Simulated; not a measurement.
# Relaxation around Zn on the S site in ZnS

Zn on the S site in ZnS, a crystal with space group F4̄3m: charge state +1, in a supercell of 54 atoms whose total spin moment was set to 1 μB. The atoms were relaxed with r²SCAN.

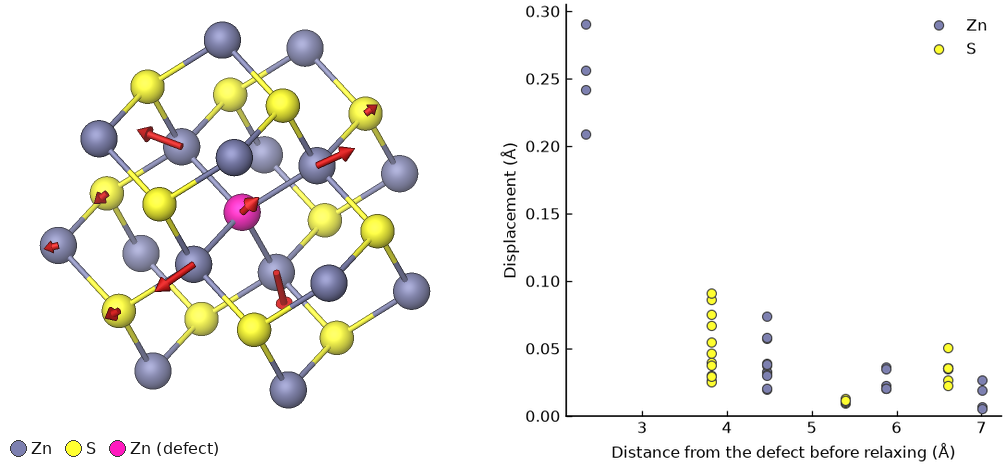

Left: the surroundings of the defect before relaxing, with arrows 5 times as long as the displacements. Right: how far each other atom moves.

The nearest neighbours of the Zn atom are four Zn. Their distance from it grows from 2.33 to 2.58 Å on average. They don't all do so alike: afterwards they lie between 2.41 and 2.69 Å away. Zn itself leaves the site's centre by 0.13 Å. The largest displacement of another atom is 0.29 Å; beyond 5.7 Å, half the shortest distance between a defect and its periodic image, no atom moves by more than 0.06 Å.

Cost of the run (relaxation of atoms, r2SCAN, spin-polarised, Zn14S13, 54 atoms, charge +1, k-mesh 1×1×1, cutoff 500 eV): 7.1 min of wall time on 4 threads of Arm Neoverse V2, shared host.
